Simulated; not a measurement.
# C2H8N2: one molecule under many settings

How do the results and run time of C2H8N2 respond when the settings are drawn wide?

Computed with an electronic-structure code, Gaussian basis. Level: the settings change from run to run.

### 1 The molecule

An earlier PBE0-D4 in a triple-zeta def2 set relaxation fixed the geometry.

12 atoms, charge 0, spin multiplicity 1.

Atoms are counted from 1 here; the program's logs count them from 0.

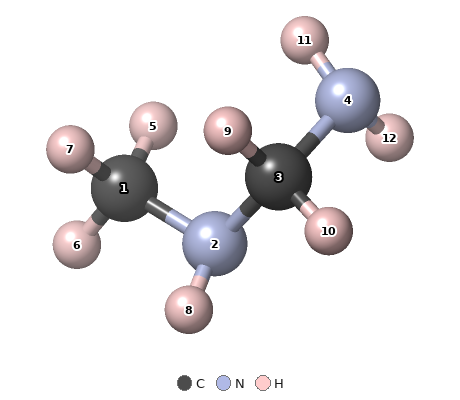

The geometry (carbon dark grey, nitrogen light blue, hydrogen pink); atoms are numbered from 1 in the order of the file.

### 2 CAM-B3LYP/cc-pVTZ-DK

This run has density fitting with cc-pVTZ-jkfit, D3(BJ) with three-body dispersion, the search for lower states set to off.

The input, in.yaml:

```yaml
crystal:
  periodic: [false, false, false]
  atoms:
    - {symbol: C, position_ang: [-0.755952, 1.220807, -0.003309]}
    - {symbol: N, position_ang: [-0.162825, 0.213370, 0.847834]}
    - {symbol: C, position_ang: [0.835196, -0.607752, 0.183253]}
    - {symbol: N, position_ang: [0.298804, -1.596478, -0.715897]}
    - {symbol: H, position_ang: [-1.349755, 0.744142, -0.787606]}
    - {symbol: H, position_ang: [-1.437130, 1.844697, 0.577907]}
    - {symbol: H, position_ang: [-0.018903, 1.877921, -0.495886]}
    - {symbol: H, position_ang: [0.246851, 0.646570, 1.665470]}
    - {symbol: H, position_ang: [1.553037, -0.002012, -0.395311]}
    - {symbol: H, position_ang: [1.401248, -1.120980, 0.966007]}
    - {symbol: H, position_ang: [-0.084810, -1.169211, -1.548325]}
    - {symbol: H, position_ang: [-0.448861, -2.106275, -0.260135]}
basis:
  gaussian: {orbitals: cc-pVTZ-DK, fitting: {mean_field: cc-pVTZ-jkfit}}
hamiltonian: {xc: {name: CAM-B3LYP}, dispersion: d3bjatm}
scf: {lower_state_search: off}
```

Started as:

```sh
$ dft run in.yaml --threads 2 --pin off --events-out ev --progress --plain --max-ram 4352MiB
```

Output:

```text
Functional definition: CAM-B3LYP
  name "CAM-B3LYP"
  cite "Yanai, Tew & Handy, Chem. Phys. Lett. 393, 51 (2004) doi:10.1016/j.cplett.2004.06.011"
  cite "Iikura, Tsuneda, Yanai & Hirao, J. Chem. Phys. 115, 3540 (2001) doi:10.1063/1.1383587"
  cite "Becke, Phys. Rev. A 38, 3098 (1988) doi:10.1103/PhysRevA.38.3098"
  cite "Lee, Yang & Parr, Phys. Rev. B 37, 785 (1988) doi:10.1103/PhysRevB.37.785"
  cite "Vosko, Wilk & Nusair, Can. J. Phys. 58, 1200 (1980) doi:10.1139/p80-159"
  parameter alpha = 0.19
  parameter beta = 0.46
  parameter omega = 0.33/bohr
  parameter ac = 0.81
  # Exact exchange under (alpha + beta erf(omega r))/r, Becke's under what is left of 1/r.
  exchange = (1 - alpha - beta)*b88_x + beta*b88_x_sr(omega) + alpha*exact_x + beta*exact_x_lr(omega)
  correlation = (1 - ac)*vwn5_c + ac*lyp_c
these checks for a lower state are left out or cut short: stability, starts, cluster_reference, orbital_swaps, neighbouring_geometries, increment
556 factors; integrals over basis functions are off by at most 6.3e-1 eV
556 factors; integrals over basis functions are off by at most 5.9e-7 eV
mean field evaluation 1: about -5178.4362 eV, gradient 6.1e1 eV
mean field evaluation 2: about -5177.7338 eV, gradient 6.4e1 eV
mean field evaluation 4: about -5185.9280 eV, gradient 2.0e0 eV
mean field evaluation 8: about -5185.9402 eV, gradient 5.1e-2 eV
mean field evaluation 16: about -5185.9402 eV, gradient 3.3e-6 eV
mean field -5185.94016888 eV, -190.5797860498 hartree, gradient 3.4e-6 eV, S^2 0.000000; 0 other end points of the search recorded, 0 dependent functions left out
reference -5185.94029187 eV, -190.5797905698 hartree; 17, 17 occupied and 215, 215 virtual orbitals, 556 factors
Total energy: -5186.08145224 eV, -190.5849781177 hartree
Relativity: scalar
Checks for a lower state left out: stability, starts, cluster_reference, orbital_swaps, neighbouring_geometries, increment
```

Run time: 2.6 s. Hardware: 2 threads of Arm Neoverse V1, shared host; peak memory 0.46 GiB.

### 3 SVWN5/cc-pVTZ-DK

Edit in.yaml of step 2 so:

```diff
@@ -16,4 +16,4 @@
 basis:
-  gaussian: {orbitals: cc-pVTZ-DK, fitting: {mean_field: cc-pVTZ-jkfit}}
-hamiltonian: {xc: {name: CAM-B3LYP}, dispersion: d3bjatm}
-scf: {lower_state_search: off}
+  gaussian: {orbitals: cc-pVTZ-DK}
+hamiltonian: {xc: {name: SVWN5}}
+output: {forces: true}
```

The command is unchanged.

Output (excerpt; [...] marks lines left out):

```text
Functional definition: SVWN5
  name "SVWN5"
  cite "Dirac, Proc. Camb. Phil. Soc. 26, 376 (1930) doi:10.1017/S0305004100016108"
  cite "Slater, Phys. Rev. 81, 385 (1951) doi:10.1103/PhysRev.81.385"
  cite "Vosko, Wilk & Nusair, Can. J. Phys. 58, 1200 (1980) doi:10.1139/p80-159"
[...]
1166 factors; their error is unknown
[...]
mean field -5143.36081463 eV, -189.0150236426 hartree, gradient 4.5e-5 eV, S^2 0.000000; 0 other end points of the search recorded, 0 dependent functions left out
[...]
reference -5143.36085065 eV, -189.0150249661 hartree; 17, 17 occupied and 215, 215 virtual orbitals, 1166 factors
Total energy: -5143.36085065 eV, -189.0150249661 hartree
Relativity: scalar
Atom 0 at    -0.755952     1.220807    -0.003309 Å, force     0.268836    -0.410923     0.330794 eV/Å
Atom 1 at    -0.162825     0.213370     0.847834 Å, force    -0.092823    -0.148193    -0.556638 eV/Å
Atom 2 at     0.835196    -0.607752     0.183253 Å, force    -0.640699    -0.073138    -0.102937 eV/Å
Atom 3 at     0.298804    -1.596478    -0.715897 Å, force     0.544856     0.251382     0.291434 eV/Å
Atom 4 at    -1.349755     0.744142    -0.787606 Å, force    -0.157514    -0.159363    -0.226025 eV/Å
Atom 5 at    -1.437130     1.844697     0.577907 Å, force    -0.184211     0.153097     0.136166 eV/Å
Atom 6 at    -0.018903     1.877921    -0.495886 Å, force     0.218846     0.177770    -0.155202 eV/Å
Atom 7 at     0.246851     0.646570     1.665470 Å, force     0.161513     0.170529     0.404400 eV/Å
Atom 8 at     1.553037    -0.002012    -0.395311 Å, force     0.204092     0.187733    -0.202936 eV/Å
Atom 9 at     1.401248    -1.120980     0.966007 Å, force     0.161612    -0.128604     0.234183 eV/Å
Atom 10 at    -0.084810    -1.169211    -1.548325 Å, force    -0.156458     0.207558    -0.388835 eV/Å
Atom 11 at    -0.448861    -2.106275    -0.260135 Å, force    -0.328051    -0.227848     0.235597 eV/Å
Dipole moment:    -0.075511     0.265466     0.057384 e Å
```

Wall time 2.5 s (2 threads of Arm Neoverse V1, shared host); peak memory 0.26 GiB.

Largest force 0.667 eV/Å, dipole 1.35 D.

### 4 wB97M-V/def2-SVP

Options: multiplicity 3, the search for lower states set to full.

Edit in.yaml of step 3 so:

```diff
@@ -16,4 +16,6 @@
 basis:
-  gaussian: {orbitals: cc-pVTZ-DK}
-hamiltonian: {xc: {name: SVWN5}}
+  gaussian: {orbitals: def2-SVP}
+magnetization: {spin_polarized: true, initial_magnetization: 2}
+hamiltonian: {xc: {name: wB97M-V}}
+scf: {lower_state_search: full}
 output: {forces: true}
```

Same command.

Output:

```text
Functional definition: wB97M-V
  name "wB97M-V"
  cite "Mardirossian & Head-Gordon, J. Chem. Phys. 144, 214110 (2016) doi:10.1063/1.4952647"
  cite "Becke, J. Chem. Phys. 107, 8554 (1997) doi:10.1063/1.475007"
  cite "Vydrov & Van Voorhis, J. Chem. Phys. 133, 244103 (2010) doi:10.1063/1.3521275"
  # Of w^i u^j: cxij and so on, Table III.
  parameter omega = 0.3/bohr
  parameter cx = 0.15
  parameter cx01 = 1.007
  parameter cx10 = 0.259
  parameter css00 = 0.443
  parameter css04 = -1.437
  parameter css10 = -4.535
  parameter css20 = -3.390
  parameter css43 = 4.278
  parameter cos00 = 1.000
  parameter cos10 = 1.358
  parameter cos20 = 2.924
  parameter cos21 = -8.812
  parameter cos60 = -1.390
  parameter cos61 = 9.142
  parameter b = 6.0
  parameter c = 0.01
  gx(w, u) = 1 - cx + cx01*u + cx10*w
  gss(w, u) = css00 + css04*u^4 + css10*w + css20*w^2 + css43*w^4*u^3
  gos(w, u) = cos00 + cos10*w + (cos20 + cos21*u)*w^2 + (cos60 + cos61*u)*w^6
  exchange = spin_sum(e_x_unif_sr(omega)*gx(b97_w, b97_u_x)) + cx*exact_x_sr(omega) + exact_x_lr(omega)
  correlation = spin_sum(e_c_pw_mod_same_spin*gss(b97_w, b97_u_same))
      + integral(e_c_pw_mod_opposite_spin*gos(b97_w_opposite, b97_u_opposite)) + vv10(b, c)
993 factors; integrals over basis functions are off by at most 1.1e-3 eV
280 factors; integrals over basis functions are off by at most 7.9e-6 eV
mean field evaluation 1: about -5166.1518 eV, gradient 2.9e1 eV
mean field evaluation 2: about -5166.3504 eV, gradient 2.9e1 eV
mean field evaluation 4: about -5170.2514 eV, gradient 4.7e0 eV
mean field evaluation 8: about -5170.5656 eV, gradient 6.4e-1 eV
mean field evaluation 16: about -5170.6606 eV, gradient 3.9e-2 eV
mean field evaluation 32: about -5170.6607 eV, gradient 5.9e-5 eV
mean field evaluation 64: about -5170.6607 eV, gradient 1.4e-3 eV
mean field evaluation 96: about -5170.6607 eV, gradient 4.8e-4 eV
mean field evaluation 128: about -5170.3377 eV, gradient 5.2e-4 eV
mean field evaluation 160: about -5170.3376 eV, gradient 3.7e-3 eV
mean field evaluation 192: about -5170.6607 eV, gradient 6.1e-3 eV
mean field -5170.66067794 eV, -190.0182751146 hartree, gradient 5.9e-5 eV, S^2 2.004124; 7 other end points of the search recorded, 0 dependent functions left out
the calculation of the forces begins
reference -5170.66071664 eV, -190.0182765369 hartree; 18, 16 occupied and 78, 80 virtual orbitals, 993 factors
Total energy: -5170.66071664 eV, -190.0182765369 hartree
Atom 0 at    -0.755952     1.220807    -0.003309 Å, force    -1.850149    -0.859123    -0.225515 eV/Å
Atom 1 at    -0.162825     0.213370     0.847834 Å, force     1.062396     0.726279    -5.698907 eV/Å
Atom 2 at     0.835196    -0.607752     0.183253 Å, force    -0.882224    -1.911176    -0.211591 eV/Å
Atom 3 at     0.298804    -1.596478    -0.715897 Å, force     0.140408    -0.164952    -0.074050 eV/Å
Atom 4 at    -1.349755     0.744142    -0.787606 Å, force     0.035998    -0.114018    -0.294666 eV/Å
Atom 5 at    -1.437130     1.844697     0.577907 Å, force    -0.101055     0.387430     0.746827 eV/Å
Atom 6 at    -0.018903     1.877921    -0.495886 Å, force     0.559073    -0.233993     0.390998 eV/Å
Atom 7 at     0.246851     0.646570     1.665470 Å, force     1.223078     1.664258     4.645528 eV/Å
Atom 8 at     1.553037    -0.002012    -0.395311 Å, force    -0.183237     0.680666     0.388110 eV/Å
Atom 9 at     1.401248    -1.120980     0.966007 Å, force     0.195723    -0.001179     0.568981 eV/Å
Atom 10 at    -0.084810    -1.169211    -1.548325 Å, force    -0.111394     0.074938    -0.259524 eV/Å
Atom 11 at    -0.448861    -2.106275    -0.260135 Å, force    -0.088618    -0.249129     0.023809 eV/Å
Dipole moment:    -0.383933    -0.085878    -0.606456 e Å
```

Run time: 80 s. Hardware: 2 threads of Arm Neoverse V1, shared host; peak memory 0.44 GiB.

Largest force 5.842 eV/Å, dipole 3.47 D, ⟨S²⟩ 2.004.

### 5 RPBE/def2-SVP

Set apart from the defaults: charge +1, multiplicity 2.

Edit in.yaml of step 4 so:

```diff
@@ -17,5 +17,5 @@
   gaussian: {orbitals: def2-SVP}
-magnetization: {spin_polarized: true, initial_magnetization: 2}
-hamiltonian: {xc: {name: wB97M-V}}
-scf: {lower_state_search: full}
+total_charge: 1
+magnetization: {spin_polarized: true, initial_magnetization: 1}
+hamiltonian: {xc: {name: RPBE}}
 output: {forces: true}
```

The command is unchanged.

Output (excerpt; [...] marks lines left out):

```text
Functional definition: RPBE
  name "RPBE"
  cite "Hammer, Hansen & Nørskov, Phys. Rev. B 59, 7413 (1999) doi:10.1103/PhysRevB.59.7413"
  cite "Perdew, Burke & Ernzerhof, Phys. Rev. Lett. 77, 3865 (1996) doi:10.1103/PhysRevLett.77.3865"
[...]
1124 factors; their error is unknown
[...]
mean field -5172.06147525 eV, -190.0697534664 hartree, gradient 2.9e-5 eV, S^2 0.752494; 1 other end points of the search recorded, 0 dependent functions left out
[...]
reference -5172.06150814 eV, -190.0697546749 hartree; 17, 16 occupied and 79, 80 virtual orbitals, 1124 factors
Total energy: -5172.06150814 eV, -190.0697546749 hartree
Atom 0 at    -0.755952     1.220807    -0.003309 Å, force    -1.470927    -0.218988     0.231330 eV/Å
Atom 1 at    -0.162825     0.213370     0.847834 Å, force     1.565322     0.815707    -1.985990 eV/Å
Atom 2 at     0.835196    -0.607752     0.183253 Å, force     0.615471    -0.314985     0.528031 eV/Å
Atom 3 at     0.298804    -1.596478    -0.715897 Å, force    -0.626602     0.313578     0.522308 eV/Å
Atom 4 at    -1.349755     0.744142    -0.787606 Å, force    -0.277767    -0.084998    -0.444377 eV/Å
Atom 5 at    -1.437130     1.844697     0.577907 Å, force    -0.332779     0.338018     0.266376 eV/Å
Atom 6 at    -0.018903     1.877921    -0.495886 Å, force     0.598278     0.123780    -0.043959 eV/Å
Atom 7 at     0.246851     0.646570     1.665470 Å, force    -0.173327    -0.236593     1.387992 eV/Å
Atom 8 at     1.553037    -0.002012    -0.395311 Å, force     0.243632     0.467271     0.047421 eV/Å
Atom 9 at     1.401248    -1.120980     0.966007 Å, force     0.462974    -0.319807     0.374324 eV/Å
Atom 10 at    -0.084810    -1.169211    -1.548325 Å, force    -0.034618    -0.080054    -1.135933 eV/Å
Atom 11 at    -0.448861    -2.106275    -0.260135 Å, force    -0.569658    -0.802929     0.252477 eV/Å
Dipole moment:    -0.047830     0.185630     0.072092 e Å
```

Wall time 4.6 s (2 threads of Arm Neoverse V1, shared host).

Largest force 2.657 eV/Å, ⟨S²⟩ 0.752.

### 6 CAM-B3LYP/aug-cc-pVTZ

Options: D3(BJ) dispersion.

Edit in.yaml of step 5 so:

```diff
@@ -16,6 +16,3 @@
 basis:
-  gaussian: {orbitals: def2-SVP}
-total_charge: 1
-magnetization: {spin_polarized: true, initial_magnetization: 1}
-hamiltonian: {xc: {name: RPBE}}
-output: {forces: true}
+  gaussian: {orbitals: aug-cc-pVTZ}
+hamiltonian: {xc: {name: CAM-B3LYP}, dispersion: d3bj}
```

Same command.

Output (excerpt; [...] marks lines left out):

```text
Functional definition: CAM-B3LYP
  name "CAM-B3LYP"
  cite "Yanai, Tew & Handy, Chem. Phys. Lett. 393, 51 (2004) doi:10.1016/j.cplett.2004.06.011"
  cite "Iikura, Tsuneda, Yanai & Hirao, J. Chem. Phys. 115, 3540 (2001) doi:10.1063/1.1383587"
  cite "Becke, Phys. Rev. A 38, 3098 (1988) doi:10.1103/PhysRevA.38.3098"
  cite "Lee, Yang & Parr, Phys. Rev. B 37, 785 (1988) doi:10.1103/PhysRevB.37.785"
  cite "Vosko, Wilk & Nusair, Can. J. Phys. 58, 1200 (1980) doi:10.1139/p80-159"
[...]
  # Exact exchange under (alpha + beta erf(omega r))/r, Becke's under what is left of 1/r.
[...]
1316 factors; their error is unknown
590 factors; integrals over basis functions are off by at most 2.5e-5 eV
[...]
mean field -5183.64322339 eV, -190.4953748599 hartree, gradient 6.2e-5 eV, S^2 0.000000; 0 other end points of the search recorded, 0 dependent functions left out
reference -5183.64337106 eV, -190.4953802869 hartree; 17, 17 occupied and 351, 351 virtual orbitals, 1316 factors
Total energy: -5183.78486957 eV, -190.5005802613 hartree
```

Wall time 11 s (2 threads of Arm Neoverse V1, shared host); peak memory 1.2 GiB.

### 7 PBEsol/ANO-RCC-VTZP

Options: charge -1, multiplicity 2, atoms shaken by 0.15 Å.

The input, in.yaml:

```yaml
crystal:
  periodic: [false, false, false]
  atoms:
    - {symbol: C, position_ang: [-0.706089, 1.249150, -0.090772]}
    - {symbol: N, position_ang: [-0.242559, 0.132316, 0.908885]}
    - {symbol: C, position_ang: [0.731544, -0.573864, 0.239013]}
    - {symbol: N, position_ang: [0.231730, -1.580304, -0.415234]}
    - {symbol: H, position_ang: [-1.508344, 0.719124, -0.958538]}
    - {symbol: H, position_ang: [-1.478218, 1.971346, 0.436606]}
    - {symbol: H, position_ang: [0.015342, 1.788799, -0.362955]}
    - {symbol: H, position_ang: [0.487093, 0.758295, 1.740304]}
    - {symbol: H, position_ang: [1.282066, 0.112322, -0.387971]}
    - {symbol: H, position_ang: [1.708964, -1.058507, 0.823272]}
    - {symbol: H, position_ang: [-0.233270, -1.272205, -1.459018]}
    - {symbol: H, position_ang: [-0.357048, -2.123454, -0.250304]}
basis:
  gaussian: {orbitals: ANO-RCC-VTZP}
total_charge: -1
magnetization: {spin_polarized: true, initial_magnetization: 1}
hamiltonian: {xc: {name: PBEsol}}
output: {forces: true}
```

The command is unchanged.

Output (excerpt; [...] marks lines left out):

```text
Functional definition: PBEsol
  name "PBEsol"
  cite "Perdew et al., Phys. Rev. Lett. 100, 136406 (2008) doi:10.1103/PhysRevLett.100.136406"
  cite "Perdew, Burke & Ernzerhof, Phys. Rev. Lett. 77, 3865 (1996) doi:10.1103/PhysRevLett.77.3865"
  parent pbesol
[...]
1368 factors; their error is unknown
[...]
mean field -5155.22460323 eV, -189.4510098320 hartree, gradient 1.6e-5 eV, S^2 0.750593; 10 other end points of the search recorded, 0 dependent functions left out
[...]
reference -5155.22465534 eV, -189.4510117470 hartree; 18, 17 occupied and 214, 215 virtual orbitals, 1368 factors
Total energy: -5155.22465534 eV, -189.4510117470 hartree
Relativity: scalar
Atom 0 at    -0.706089     1.249150    -0.090772 Å, force    -9.714262    -5.651321     3.225352 eV/Å
Atom 1 at    -0.242559     0.132316     0.908885 Å, force     0.321614     5.014918     3.730897 eV/Å
Atom 2 at     0.731544    -0.573864     0.239013 Å, force     4.826645     0.366574     2.484762 eV/Å
Atom 3 at     0.231730    -1.580304    -0.415234 Å, force     8.463319     6.889909   -12.459087 eV/Å
Atom 4 at    -1.508344     0.719124    -0.958538 Å, force     2.745608     1.314718     1.960318 eV/Å
Atom 5 at    -1.478218     1.971346     0.436606 Å, force     1.222660    -1.134345    -0.413228 eV/Å
Atom 6 at     0.015342     1.788799    -0.362955 Å, force     6.189307     4.345936    -3.120719 eV/Å
Atom 7 at     0.487093     0.758295     1.740304 Å, force    -2.558173    -1.310854    -2.305669 eV/Å
Atom 8 at     1.282066     0.112322    -0.387971 Å, force     0.696772     0.258809    -1.124931 eV/Å
Atom 9 at     1.708964    -1.058507     0.823272 Å, force    -2.076301     1.364131     0.159426 eV/Å
Atom 10 at    -0.233270    -1.272205    -1.459018 Å, force     1.653353    -0.551236     2.563181 eV/Å
Atom 11 at    -0.357048    -2.123454    -0.250304 Å, force   -11.770543   -10.907238     5.299698 eV/Å
Dipole moment:    -0.086128    -0.576426     0.276535 e Å
```

Wall time 35 s (2 threads of Arm Neoverse V1, shared host); peak memory 0.96 GiB.

Largest force 16.900 eV/Å, ⟨S²⟩ 0.751.

### 8 B3LYP/def2-TZVP

Set apart from the defaults: D3(BJ) dispersion.

The input, in.yaml:

```yaml
crystal:
  periodic: [false, false, false]
  atoms:
    - {symbol: C, position_ang: [-0.755952, 1.220807, -0.003309]}
    - {symbol: N, position_ang: [-0.162825, 0.213370, 0.847834]}
    - {symbol: C, position_ang: [0.835196, -0.607752, 0.183253]}
    - {symbol: N, position_ang: [0.298804, -1.596478, -0.715897]}
    - {symbol: H, position_ang: [-1.349755, 0.744142, -0.787606]}
    - {symbol: H, position_ang: [-1.437130, 1.844697, 0.577907]}
    - {symbol: H, position_ang: [-0.018903, 1.877921, -0.495886]}
    - {symbol: H, position_ang: [0.246851, 0.646570, 1.665470]}
    - {symbol: H, position_ang: [1.553037, -0.002012, -0.395311]}
    - {symbol: H, position_ang: [1.401248, -1.120980, 0.966007]}
    - {symbol: H, position_ang: [-0.084810, -1.169211, -1.548325]}
    - {symbol: H, position_ang: [-0.448861, -2.106275, -0.260135]}
basis:
  gaussian: {orbitals: def2-TZVP}
hamiltonian: {xc: {name: B3LYP}, dispersion: d3bj}
```

The command is unchanged.

Output (excerpt; [...] marks lines left out):

```text
Functional definition: B3LYP
  name "B3LYP"
  cite "Stephens, Devlin, Chabalowski & Frisch, J. Phys. Chem. 98, 11623 (1994) doi:10.1021/j100096a001"
  cite "Becke, Phys. Rev. A 38, 3098 (1988) doi:10.1103/PhysRevA.38.3098"
  cite "Lee, Yang & Parr, Phys. Rev. B 37, 785 (1988) doi:10.1103/PhysRevB.37.785"
  cite "Vosko, Wilk & Nusair, Can. J. Phys. 58, 1200 (1980) doi:10.1139/p80-159"
[...]
1022 factors; their error is unknown
[...]
mean field -5186.40582637 eV, -190.5968986470 hartree, gradient 3.2e-5 eV, S^2 0.000000; 0 other end points of the search recorded, 0 dependent functions left out
reference -5186.40608066 eV, -190.5969079919 hartree; 17, 17 occupied and 155, 155 virtual orbitals, 1022 factors
Total energy: -5186.74105834 eV, -190.6092181946 hartree
```

Run time: 2.7 s. Hardware: 2 threads of Arm Neoverse V1, shared host; peak memory 0.33 GiB.

(Part 1 of 2 ends here.)
